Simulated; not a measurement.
# A sum rule for CdSe

CdSe, cubic, space group F4̄3m (No. 216), with a = 6.050 Å. The program computed the response with PBE, for independent particles, on a mesh of 10 × 10 × 10 k-points with the bands interpolated in between, with Gaussian lines of 0.17 eV full width.

All transitions between bands add to the electrons' share of the dielectric constant, ε∞, each weighted by the inverse of its energy.

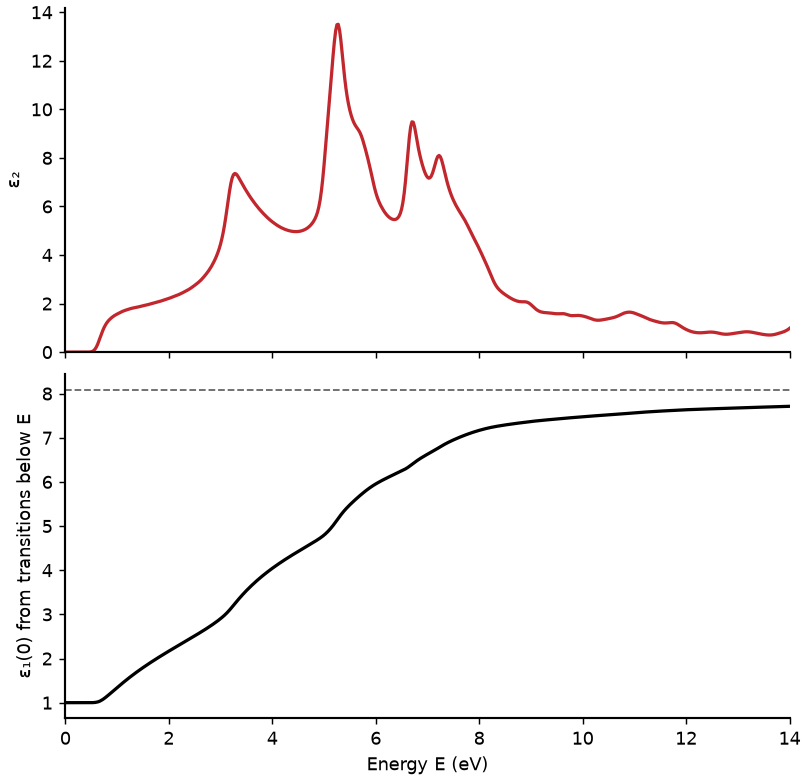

The lower curve adds up the transitions by ε₁(0) = 1 + (2/π) ∫ ε₂(E)/E dE, from zero to the energy on the axis. The dashed line marks where the run's own curve of ε₁ starts, 8.09. Half of what exceeds 1 is reached at 4.7 eV; transitions above 8 eV add 0.92. The integral ends at 7.71, so a small part comes from transitions beyond the plot. Weighted with E instead of 1/E, the same integral counts electrons: up to 14 eV it comes to 7.4 electrons for each CdSe.

Without local fields ε∞ as a rule comes out larger than with them. Excitons are missing, so measured absorption is stronger near its onset. Since PBE tends to underestimate gaps, a measured ε∞ is probably lower.

The run (SCF, optical response and bands, PBE, CdSe, 2 atoms, k-mesh 6×6×6, cutoff 420 eV, dense mesh 10×10×10) took 12 s on 4 threads of Arm Neoverse V1, shared host.
